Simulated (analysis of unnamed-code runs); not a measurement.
# Charge states of H_i in Li₂O

An H interstitial, placed at a bond centre next to O (H_i) in Li₂O (Fm3̄m), in a supercell of 81 atoms. The total energies were computed with PBEsol in Quantum ESPRESSO. Formation energies are given with chemical potentials of the pure elements. The solid line is the lowest formation energy, dotted lines continue each charge state, and the slope is the charge.

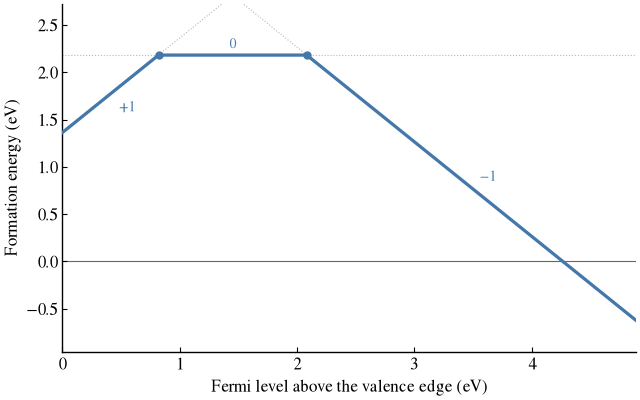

**Which charge state is the lowest with the Fermi level 2.9 eV above the valence edge, and what does the defect cost there?** −1, at 1.36 eV.

**Where is the level ε(0/−1)?** 2.08 eV above the valence edge, which is 2.80 eV below the conduction edge.

Where a line runs below zero the crystal would take up the defect until the Fermi level has moved. Charge states from +1 to −1 were run. Only this site was run; in some charge states another one may be lower. The corrections for finite cell size reach 0.27 eV. The gap of 4.89 eV is that of PBEsol, which is as a rule too small; with a hybrid functional levels can move by an eV or more too. The chemical potential of H is that of the pure element; where a compound with the host's elements holds it more firmly, the true limit is lower, which raises all these energies alike and leaves the levels alone.

Measured cost of this study's runs, whether or not they are used above (Quantum ESPRESSO's pw.x and pp.x, relaxation of atoms and post-processing, Li54HO27, 82 atoms, cutoff 367.4 eV), all on 4 MPI ranks of Arm Neoverse V2, shared host:

| level | charge | wall time |
| --- | --- | --- |
| PBEsol | -1 | 15 min |
| PBEsol | +1 | 4.5 min |
| PBEsol, spin-polarised | 0 | 6.5 min |
